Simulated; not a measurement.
**Charge state +2 of Zn_i (4-fold void) in ZnS (F-43m)**

Wanted: the geometry of Zn_i (4-fold void) at charge +2 in ZnS (F-43m), and the states that it brings. We take a cell of 54 host atoms with 1 Zn put in.

Main program and level: unnamed code; plane-wave PAW DFT, r2SCAN; relaxation and single points of a defect supercell at fixed charge in a uniform background.

## 1. The structure

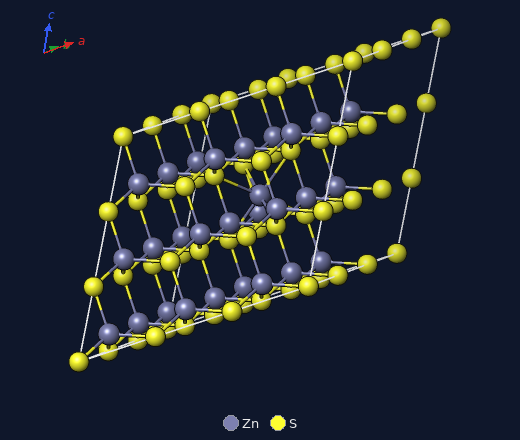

The cell as given, slightly off an axis (zinc blue, sulfur yellow). Bonds to atoms that aren't drawn are left out. Some periodic images of atoms are drawn too.

The cell holds 55 atoms: 28 Zn and 27 S. Cell: a = 11.435 Å, b = 11.435 Å, c = 11.435 Å, α = 60.0°, β = 60.0°, γ = 60.0°. It derives from ZnS (space group F-43m). Nearest the centre at fractional (0.083, 0.750, 0.750): Zn55 at 0.00 Å, Zn17 at 2.33 Å, Zn13 at 2.33 Å, Zn5 at 2.33 Å, Zn35 at 2.33 Å, S52 at 2.70 Å, S48 at 2.70 Å, S54 at 2.70 Å. The cell carries charge +2.

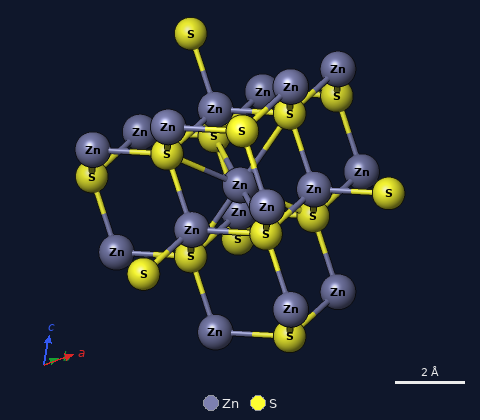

The atoms within 5 Å of the centre.

Known beforehand: the electronic dielectric constant, 6.09, and the static one, 9.21, computed on the host (DFPT, PBEsol, on the r2SCAN cell), and a cell off the functional's own equilibrium shifts the ionic part.

The cell's shortest repeat is 11.4 Å.

## 2. Geometry, r2SCAN

Each atom starts 0.05 Å or so off its site in a random direction: a symmetric start keeps its symmetry, and would miss off-centre moves and Jahn–Teller distortions. Forces are taken at one point at (¼, ¼, ¼). The cell holds 2 electrons fewer than the neutral one, with a uniform background that keeps it neutral on the whole.

qp2.relax/input.yaml reads:

```yaml
crystal:
  lattice:
    - [0.0, 8.08548368, 8.08548368]
    - [8.08548368, 0.0, 8.08548368]
    - [8.08548368, 8.08548368, 0.0]
  atoms:
    - { symbol: Zn, position: [0.0, 0.0, 0.0] }
    - { symbol: S, position: [0.25, 0.25, 0.25] }
    - { symbol: Zn, position: [0.0, 0.0, 0.33333333] }
    - { symbol: S, position: [0.25, 0.25, 0.58333333] }
    - { symbol: Zn, position: [0.0, 0.0, 0.66666667] }
    - { symbol: S, position: [0.25, 0.25, 0.91666667] }
    - { symbol: Zn, position: [0.0, 0.33333333, 0.0] }
    - { symbol: S, position: [0.25, 0.58333333, 0.25] }
    - { symbol: Zn, position: [0.0, 0.33333333, 0.33333333] }
    - { symbol: S, position: [0.25, 0.58333333, 0.58333333] }
    - { symbol: Zn, position: [0.0, 0.33333333, 0.66666667] }
    - { symbol: S, position: [0.25, 0.58333333, 0.91666667] }
    - { symbol: Zn, position: [0.0, 0.66666667, 0.0] }
    - { symbol: S, position: [0.25, 0.91666667, 0.25] }
    - { symbol: Zn, position: [0.0, 0.66666667, 0.33333333] }
    - { symbol: S, position: [0.25, 0.91666667, 0.58333333] }
    - { symbol: Zn, position: [0.0, 0.66666667, 0.66666667] }
    - { symbol: S, position: [0.25, 0.91666667, 0.91666667] }
    - { symbol: Zn, position: [0.33333333, 0.0, 0.0] }
    - { symbol: S, position: [0.58333333, 0.25, 0.25] }
    - { symbol: Zn, position: [0.33333333, 0.0, 0.33333333] }
    - { symbol: S, position: [0.58333333, 0.25, 0.58333333] }
    - { symbol: Zn, position: [0.33333333, 0.0, 0.66666667] }
    - { symbol: S, position: [0.58333333, 0.25, 0.91666667] }
    - { symbol: Zn, position: [0.33333333, 0.33333333, 0.0] }
    - { symbol: S, position: [0.58333333, 0.58333333, 0.25] }
    - { symbol: Zn, position: [0.33333333, 0.33333333, 0.33333333] }
    - { symbol: S, position: [0.58333333, 0.58333333, 0.58333333] }
    - { symbol: Zn, position: [0.33333333, 0.33333333, 0.66666667] }
    - { symbol: S, position: [0.58333333, 0.58333333, 0.91666667] }
    - { symbol: Zn, position: [0.33333333, 0.66666667, 0.0] }
    - { symbol: S, position: [0.58333333, 0.91666667, 0.25] }
    - { symbol: Zn, position: [0.33333333, 0.66666667, 0.33333333] }
    - { symbol: S, position: [0.58333333, 0.91666667, 0.58333333] }
    - { symbol: Zn, position: [0.33333333, 0.66666667, 0.66666667] }
    - { symbol: S, position: [0.58333333, 0.91666667, 0.91666667] }
    - { symbol: Zn, position: [0.66666667, 0.0, 0.0] }
    - { symbol: S, position: [0.91666667, 0.25, 0.25] }
    - { symbol: Zn, position: [0.66666667, 0.0, 0.33333333] }
    - { symbol: S, position: [0.91666667, 0.25, 0.58333333] }
    - { symbol: Zn, position: [0.66666667, 0.0, 0.66666667] }
    - { symbol: S, position: [0.91666667, 0.25, 0.91666667] }
    - { symbol: Zn, position: [0.66666667, 0.33333333, 0.0] }
    - { symbol: S, position: [0.91666667, 0.58333333, 0.25] }
    - { symbol: Zn, position: [0.66666667, 0.33333333, 0.33333333] }
    - { symbol: S, position: [0.91666667, 0.58333333, 0.58333333] }
    - { symbol: Zn, position: [0.66666667, 0.33333333, 0.66666667] }
    - { symbol: S, position: [0.91666667, 0.58333333, 0.91666667] }
    - { symbol: Zn, position: [0.66666667, 0.66666667, 0.0] }
    - { symbol: S, position: [0.91666667, 0.91666667, 0.25] }
    - { symbol: Zn, position: [0.66666667, 0.66666667, 0.33333333] }
    - { symbol: S, position: [0.91666667, 0.91666667, 0.58333333] }
    - { symbol: Zn, position: [0.66666667, 0.66666667, 0.66666667] }
    - { symbol: S, position: [0.91666667, 0.91666667, 0.91666667] }
    - { symbol: Zn, position: [0.083333, 0.75, 0.75] }
  host:
    repeats: [3, 3, 3]
    atoms:
      - { symbol: Zn, position: [0.0, 0.0, 0.0] }
      - { symbol: S, position: [0.75, 0.75, 0.75] }
total_charge: 2
basis:
  ecutwfc: 500
  xc_grid: 2
hamiltonian:
  xc: r2scan
  pseudopotentials: { kind: paw, paw: { folder: soft_1 } }
kpoints:
  mp_grid: { grid: [1, 1, 1], shift: [0.25, 0.25, 0.25] }
scf:
  occupations: { method: fixed }
  max_iter: 60
output:
  forces: true
  charged_corrections:
    epsilon: 6.09
    static_epsilon: 9.21
    defect_position: [0.083333, 0.75, 0.75]
relax:
  f_tol: 0.02
  max_steps: 80
  random_displacement: { amplitude: 0.05, seed: 4694 }
checkpoint:
  write: "../qp2.relax.run"
  compress: false
  write_wavefunctions: true
  write_every: 100000
```

Run with:

```console
dft run input.yaml --threads 8 --pin off --max-ram 15073MiB --backend cpu --events-out ev --progress --plain --runs-dir out
```

Numbers of over 12 decimals in the logs are rounded to 6 here.

Output:

```text
[... repeated set-up lines and file paths are left out, and long positions are rounded to six places ...]
Engine: dft, aarch64-unknown-linux-gnu
Pseudopotentials: kind: paw
Pseudopotential: Zn, paw, valence charge 12, recommended cutoff 500 eV (meta_gga), soft_1/Zn.paw
Pseudopotential: S, paw, valence charge 6, recommended cutoff 500 eV (meta_gga), soft_1/S.paw
Functional definition: r2SCAN
  parameter k0 = 0.174
  parameter k1 = 0.065
  parameter a1 = 4.9479
  exchange = r2scan_x(k0 = k0, k1 = k1, a1 = a1)
  correlation = r2scan_c
Crystal: 55 atoms, lattice volume = 1057.178 Å³
Basis set: ecut = 500 eV, 26813 PW (Γ), exchange–correlation on 180×180×180 points (8 copies of the dense FFT grid, shifted against one another)
Bands: 303, of which v1, the nominal top of the filled ones, is band 248 counted from 1 (247 counted from 0)
Symmetry: 1 space group operations
k-points: 1
Non-local potential: Zn, projectors of the file, l = 0: 2, l = 1: 2, l = 2: 3, l = 3: 1
Non-local potential: S, projectors of the file, l = 0: 2, l = 1: 2, l = 2: 1
PAW form: soft (Blöchl's): semilocal exchange-correlation on the pseudo side does not see the compensation charge
PAW frozen core: Zn, regenerated for the run's functional (the file was generated under x = pbe(κ = 0.804, μ = 0.219515), c = pbe(β = 0.066725))
PAW frozen core: S, regenerated for the run's functional (the file was generated under x = pbe(κ = 0.804, μ = 0.219515), c = pbe(β = 0.066725))
PAW one-centre angular grid: Zn, 590 points (default); XC on 160 Gauss nodes
PAW one-centre angular grid: S, 302 points (default); XC on 160 Gauss nodes
Initial density: superposition of atomic densities (chi_scale 0.1, normalization cell, long waves kept (reshape's long-wave potential 0.15 eV rms))
Initial wavefunctions: pseudopotential atomic-orbital guess
Functional: x = r2scan, c = r2scan; τ floored in thin density (d = 2e-4 eV/Å³)
SCF iter   1: F=—  HF=-117641.532845 eV  |F-HF|=—  |Δ(HF+E_count)|=         —  Δρ=6.90e-2  dr2=2.68e1  dr2_τ=3.88e-1  ethr=3.10e-3  ⟨swp⟩=5.0  Hψ=1133  notcnv=0  defer=52
preconditioner: auto → Resta (q_TF=auto, 2.405 Å⁻¹)  ε∞=5.3  [insulator: Δε(μ)=1.480 eV  Ē_g=12.212 eV  n_scr=258 (ndim 8)  ℏωp=25.4 eV  f_vac=0.000  ε∞_Penn≈5.3]
SCF iter   2: F=—  HF=-117636.581300 eV  |F-HF|=—  |Δ(HF+E_count)|=    4.95e0  Δρ=1.89e-2  dr2=3.32e0  dr2_τ=6.55e-2  ethr=3.10e-3  ⟨swp⟩=2.0  Hψ=557  notcnv=0  defer=52
SCF iter   3: F=—  HF=-117636.431443 eV  |F-HF|=—  |Δ(HF+E_count)|=   1.50e-1  Δρ=1.42e-2  dr2=1.65e0  dr2_τ=1.30e-2  ethr=6.68e-4  ⟨swp⟩=2.0  Hψ=554  notcnv=0  defer=53
SCF iter   4: F=—  HF=-117636.484526 eV  |F-HF|=—  |Δ(HF+E_count)|=   5.31e-2  Δρ=5.18e-3  dr2=1.72e-1  dr2_τ=1.66e-3  ethr=3.32e-4  ⟨swp⟩=2.0  Hψ=476  notcnv=0  defer=53
SCF iter   5: F=—  HF=-117636.527131 eV  |F-HF|=—  |Δ(HF+E_count)|=   4.26e-2  Δρ=2.49e-3  dr2=3.42e-2  dr2_τ=4.58e-4  ethr=3.48e-5  ⟨swp⟩=3.0  Hψ=556  notcnv=0  defer=53
SCF iter   6: F=—  HF=-117636.515901 eV  |F-HF|=—  |Δ(HF+E_count)|=   1.12e-2  Δρ=1.08e-3  dr2=6.23e-3  dr2_τ=6.67e-5  ethr=6.90e-6  ⟨swp⟩=3.0  Hψ=478  notcnv=0  defer=53
SCF iter   7: F=—  HF=-117636.517564 eV  |F-HF|=—  |Δ(HF+E_count)|=   1.66e-3  Δρ=2.11e-4  dr2=4.44e-4  dr2_τ=1.13e-5  ethr=1.26e-6  ⟨swp⟩=2.0  Hψ=476  notcnv=0  defer=53
SCF iter   8: F=—  HF=-117636.517802 eV  |F-HF|=—  |Δ(HF+E_count)|=   2.38e-4  Δρ=1.40e-4  dr2=1.06e-4  dr2_τ=1.36e-6  ethr=8.95e-8  ⟨swp⟩=2.0  Hψ=474  notcnv=0  defer=53
SCF iter   9: F=—  HF=-117636.517768 eV  |F-HF|=—  |Δ(HF+E_count)|=   3.33e-5  Δρ=5.26e-5  dr2=1.62e-5  dr2_τ=2.57e-7  ethr=2.15e-8  ⟨swp⟩=2.0  Hψ=474  notcnv=0  defer=53
SCF iter  10: F=-117636.517772 eV  HF=-117636.517772 eV  |F-HF|=3.06e-8  |Δ(HF+E_count)|=   3.57e-6  Δρ=1.10e-5  dr2=1.02e-6  dr2_τ=3.60e-8  ethr=2.02e-9  ⟨swp⟩=5.0  Hψ=1056  notcnv=0
SCF 1 converged in 10 iterations: F = -117636.517772 eV  dr2 = 1.02e-6
  greatest PAW one-centre occupation: 0.988 electrons in one spin orbital (limit 2), on the Zn atom at site 54 (counted from 0), in its partial waves of l = 2
relax step   1: F+E_penalty+E_count = -117636.51777188 eV  Δ(F+E_penalty+E_count) = +0.000e0 eV  max|allowed force component| = 1.530e0 eV/Å  Δτ_max = 0.0000 Å  (10 SCF iters, dr2 threshold 1.00e-5 eV, accepted)
[... the SCF cycles and remarks between the steps are left out from here to the last step ...]
relax step   2: F+E_penalty+E_count = -117637.73627366 eV  Δ(F+E_penalty+E_count) = -1.219e0 eV  max|allowed force component| = 8.277e-1 eV/Å  Δτ_max = 0.1022 Å  (6 SCF iters, dr2 threshold 1.00e-4 eV, accepted)
relax step   3: F+E_penalty+E_count = -117638.21103934 eV  Δ(F+E_penalty+E_count) = -4.748e-1 eV  max|allowed force component| = 1.141e-1 eV/Å  Δτ_max = 0.1497 Å  (7 SCF iters, dr2 threshold 4.28e-5 eV, accepted)
relax step   4: F+E_penalty+E_count = -117638.21919424 eV  Δ(F+E_penalty+E_count) = -8.155e-3 eV  max|allowed force component| = 7.296e-2 eV/Å  Δτ_max = 0.0352 Å  (8 SCF iters, dr2 threshold 8.14e-7 eV, accepted)
relax step   5: F+E_penalty+E_count = -117638.21658195 eV  Δ(F+E_penalty+E_count) = +2.612e-3 eV  max|allowed force component| = 8.184e-2 eV/Å  Δτ_max = 0.0214 Å  (7 SCF iters, rejected (line search))
SCF iter   1: F=—  HF=-117638.206316 eV  |F-HF|=—  |Δ(HF+E_count)|=         —  Δρ=1.03e-3  dr2=6.92e-3  dr2_τ=1.85e-2  ethr=1.15e-5  ⟨swp⟩=6.0  Hψ=759  notcnv=0  defer=53
SCF iter   2: F=—  HF=-117638.221086 eV  |F-HF|=—  |Δ(HF+E_count)|=   1.48e-2  Δρ=5.31e-4  dr2=1.28e-3  dr2_τ=3.56e-5  ethr=1.39e-6  ⟨swp⟩=3.0  Hψ=799  notcnv=0  defer=53
SCF iter   3: F=—  HF=-117638.221235 eV  |F-HF|=—  |Δ(HF+E_count)|=   1.49e-4  Δρ=1.50e-4  dr2=1.49e-4  dr2_τ=5.02e-6  ethr=2.58e-7  ⟨swp⟩=2.0  Hψ=445  notcnv=0  defer=53
SCF iter   4: F=—  HF=-117638.221281 eV  |F-HF|=—  |Δ(HF+E_count)|=   4.59e-5  Δρ=7.87e-5  dr2=4.03e-5  dr2_τ=4.11e-7  ethr=3.00e-8  ⟨swp⟩=2.0  Hψ=502  notcnv=0  defer=51
SCF iter   5: F=—  HF=-117638.221915 eV  |F-HF|=—  |Δ(HF+E_count)|=   6.34e-4  Δρ=2.04e-5  dr2=7.33e-6  dr2_τ=9.35e-8  ethr=8.13e-9  ⟨swp⟩=2.0  Hψ=475  notcnv=0  defer=49
SCF iter   6: F=—  HF=-117638.221916 eV  |F-HF|=—  |Δ(HF+E_count)|=   5.31e-7  Δρ=4.20e-6  dr2=3.31e-7  dr2_τ=1.17e-8  ethr=1.48e-9  ⟨swp⟩=2.0  Hψ=501  notcnv=0  defer=49
SCF iter   7: F=-117638.221916 eV  HF=-117638.221916 eV  |F-HF|=4.83e-8  |Δ(HF+E_count)|=   6.72e-8  Δρ=2.50e-6  dr2=5.55e-8  dr2_τ=9.62e-10  ethr=2.02e-11  ⟨swp⟩=5.0  Hψ=1214  notcnv=0
SCF 6 converged in 7 iterations: F = -117638.221916 eV  dr2 = 5.55e-8
relax step   6: F+E_penalty+E_count = -117638.22191575 eV  Δ(F+E_penalty+E_count) = -2.722e-3 eV  max|allowed force component| = 1.170e-2 eV/Å  Δτ_max = 0.0104 Å  (7 SCF iters, accepted)
NSCF: frozen V_eff on 1 k-points
the band table was solved once a step of the walk had ended and its energy, with any forces and stress, was formed, with the checks that follow a solve (1355 applications of the Hamiltonian). They found nothing against the state; [...]
iter 1 solved again at ethr=1.12e-11 eV; its pass at ethr=3.10e-3 eV (dr2=5.55e-8 eV) is discarded
SCF iter   1: F=—  HF=-117638.221916 eV  |F-HF|=—  |Δ(HF+E_count)|=         —  Δρ=2.50e-6  dr2=5.55e-8  dr2_τ=9.61e-10  ethr=1.12e-11  ⟨swp⟩=1.0  Hψ=843  notcnv=0
SCF iter   2: F=-117638.221916 eV  HF=-117638.221916 eV  |F-HF|=5.75e-9  |Δ(HF+E_count)|=   9.53e-9  Δρ=1.11e-6  dr2=1.76e-8  dr2_τ=2.18e-10  ethr=1.12e-11  ⟨swp⟩=5.0  Hψ=1042  notcnv=0
SCF 7 converged in 2 iterations: F = -117638.221916 eV  dr2 = 1.76e-8
NSCF: frozen V_eff on 1 k-points
the band table was solved once a step of the walk had ended and its energy, with any forces and stress, was formed, with the checks that follow a solve (918 applications of the Hamiltonian). They found nothing against the state; [...]
SCF converged after 2 iterations
Free energy (F): -117638.221916 eV
Harris-Foulkes:  -117638.221916 eV  (|F-HF|=5.75e-9)
Internal energy: -117638.221916 eV  (E = F + TS)
E sigma→0 (E₀):  -117638.221916 eV
Fermi energy:    5.761193 eV
--- Per-component energies (eV) ---
  E_band       = 39.975861
  E_kinetic    = 6933.823706
  E_local      = -63384.244024  (includes V_loc(G=0)·N_el)
  E_nonlocal   = 24060.597080
  E_hartree    = 24275.455180
  E_xc         = -4210.755276
  E_vxc        = -3821.025487  (∫ρ·V_xc dr)
  E_paw        = -70313.952270  (= ΣΔE_a)
  E_vpaw       = -12484.820754  (= ΣTr[D̂ρ^β])
  E_aug_tail   = 0.001973  (compensation charges beyond the density's cutoff)
  E_vtau       = 184.735389  (kinetic-family band-sum trace: ∫τ·v_τ [+ j·A + Jᵃ·Aᵃ] dr)
  E_ewald      = -34991.071311
  E_core_change = -8.076974  (= ΣΔE_core)
  E_smearing   = -0.000000  (= −TS)
  E_closure    = 0.000000  (closes the sum)
  E_deformation_potential = 24.275760  (in the stress; not in F)
  Σ components = -117638.221916   (vs F -117638.221916, Δ=0.00e0)
--- Forces (eV/Å), atoms counted from 1 ---
  atom   1  Zn    -0.00101326     0.00183550    -0.00012185
  atom   2  S     -0.00156645    -0.00365039     0.00063563
  [... 2 atoms left out ...]
  atom   5  Zn    -0.00270413    -0.00329134     0.00213239
  [... 4 atoms left out ...]
  atom  10  S      0.00296377     0.00037889    -0.00210086
  [... 2 atoms left out ...]
  atom  13  Zn    -0.00191203     0.00347946    -0.00494835
  [... 2 atoms left out ...]
  atom  16  S      0.00194117     0.01170839    -0.00632642
  atom  17  Zn    -0.00026552     0.00223840     0.00171685
  [... 17 atoms left out ...]
  atom  35  Zn    -0.00051898     0.00057470     0.00114919
  [... 12 atoms left out ...]
  atom  48  S     -0.00135178    -0.00340257     0.00747685
  [... 3 atoms left out ...]
  atom  52  S      0.00154598     0.00760766    -0.00508409
  [... 1 atom left out ...]
  atom  54  S     -0.00321996     0.00295168     0.00537005
  atom  55  Zn    -0.00234099    -0.00449325    -0.00684248
  max |Σ_I F_I| component: 7.35e-4 eV/Å
--- Charged-cell corrections in eV (Makov–Payne, q = +2.000 e, ε = 9.210) ---
  F (periodic)     = -117638.221916  (uncorrected; the corrections below are reported, never added to it)
  E_corr1          = +0.886569  (monopole, q²α_M/2εL)
  F Makov-Payne    = -117637.335347  (F + E_corr1; no measured alignment; for a localised charge, not one spread in a band: unchecked)
  no potential alignment in this run, which stands beside a crystal: run the host's input off dft write-host-input, and read the two finished runs by dft place-levels (neither reads a slab, a wire or a sheet, whose cell leaves a vacuum)
--- Band table (eV) ---
  k-point 0: bands = ["-8.0134", "-7.5888", "-7.3996", "-7.3687", [... 295 left out ...] "12.9904", "12.9919", "13.0261", "13.1465"]
--- Relaxed structure (6 steps of the walk, 5 accepted, 0 SCFs on fresh bases) ---
  F+E_penalty+E_count = -117638.22191575 eV   max|allowed force component| = 1.170e-2 eV/Å
  atoms:
    - { symbol: Zn, position: [0.002065, -6.745427974885298e-5, 0.001875] }
    - { symbol: S, position: [0.250606, 0.249116, 0.251301] }
    [... 2 atoms left out ...]
    - { symbol: Zn, position: [-0.008631, 0.022541, 0.660185] }
    [... 4 atoms left out ...]
    - { symbol: S, position: [0.245853, 0.585932, 0.587908] }
    [... 2 atoms left out ...]
    - { symbol: Zn, position: [-0.008304, 0.658169, 0.024216] }
    [... 2 atoms left out ...]
    - { symbol: S, position: [0.246776, 0.912774, 0.588227] }
    - { symbol: Zn, position: [-0.009738, 0.656821, 0.658807] }
    [... 17 atoms left out ...]
    - { symbol: Zn, position: [0.357277, 0.657431, 0.659673] }
    [... 12 atoms left out ...]
    - { symbol: S, position: [0.919780, 0.585890, 0.913878] }
    [... 3 atoms left out ...]
    - { symbol: S, position: [0.919746, 0.911984, 0.587800] }
    [... 1 atom left out ...]
    - { symbol: S, position: [0.919952, 0.913029, 0.915002] }
    - { symbol: Zn, position: [0.083235, 0.747949, 0.749352] }
```

Run time: 83 s. Hardware: 8 threads of Arm Neoverse V2, shared host; peak memory 3 GiB.

Relaxation path:

| step | energy less that of the first step (eV) | largest force component (eV/Å) |
| --- | --- | --- |
| 1 | 0.0000 | 1.5303 |
| 2 | -1.2185 | 0.8277 |
| 3 | -1.6933 | 0.1141 |
| 4 | -1.7014 | 0.0730 |
| 5 | -1.6988 | 0.0818 |
| 6 | -1.7041 | 0.0117 |

Relaxation step 5 was tried and not accepted.

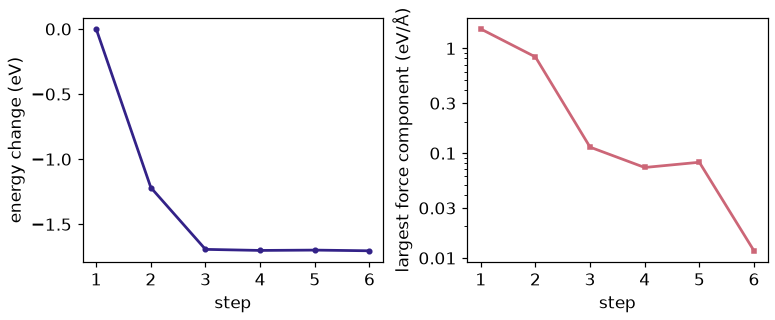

Energy and largest force along the relaxation.

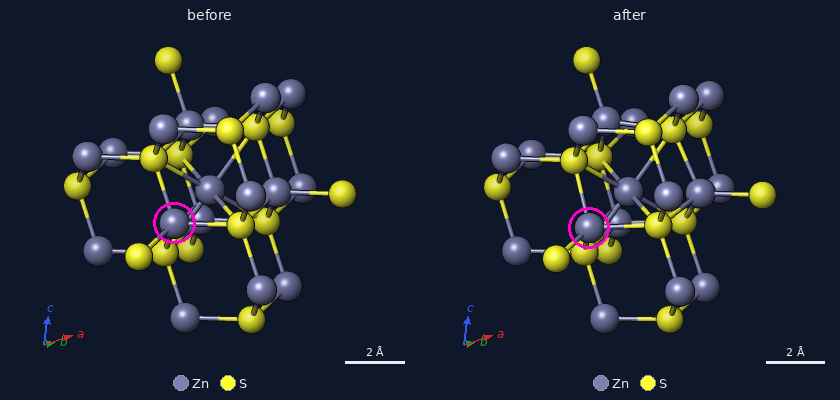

Before and after: the atoms that start within 5 Å of the centre. Zn17, which moves most, is ringed if it is among them.

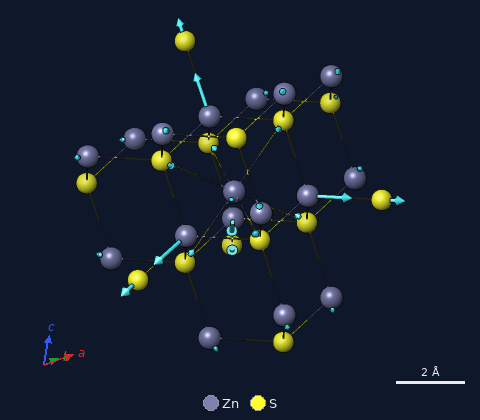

Displacements in the relaxation from the typed sites near the centre, exaggerated, the mean shift taken out; the longest in the cell stands for 0.25 Å.

The atoms that moved most (Å, from the sites as typed, ahead of the random displacement, the mean shift of all atoms taken out):

| atom | dx | dy | dz | length |
| --- | --- | --- | --- | --- |
| Zn17 | -0.144 | -0.148 | -0.148 | 0.254 |
| Zn35 | -0.132 | 0.131 | 0.129 | 0.226 |
| Zn5 | 0.129 | -0.128 | 0.123 | 0.220 |
| Zn13 | 0.127 | 0.123 | -0.126 | 0.217 |
| S46 | -0.073 | -0.071 | -0.071 | 0.124 |
| S28 | -0.057 | 0.059 | 0.059 | 0.101 |
| S40 | 0.055 | -0.053 | 0.057 | 0.095 |
| S44 | 0.055 | 0.055 | -0.052 | 0.093 |

The largest force component ends at 0.0117 eV/Å, within the tolerance of 0.02 eV/Å. The energy fell by 1.70 eV, counted from the randomly displaced start.

Neighbours of Zn55 at the end:

| atom | distance (Å) |
| --- | --- |
| Zn35 | 2.559 |
| Zn5 | 2.564 |
| Zn17 | 2.564 |
| Zn13 | 2.566 |
| S10 | 2.615 |
| S52 | 2.628 |
| S48 | 2.632 |
| S16 | 2.655 |
| S12 | 2.662 |
| S54 | 2.674 |

(Continued in part 2 of 2.)

[Logs are printed without paths, hosts, clocks, repeated set-up lines and the standing remarks that a program may print on its own settings, such as how far it seeks lower states.]

[Hosts, paths, dates, database ids (printed as entryN), source tags and the programs' standing remarks are cut or masked in the printed files.]

[A defect's name tells the site on which it was built; relaxed atoms can leave that site.]

[For some hosts the program warned that the k-mesh of the response run may be too coarse for force constants and the static dielectric constant; such warnings are not shown here.]
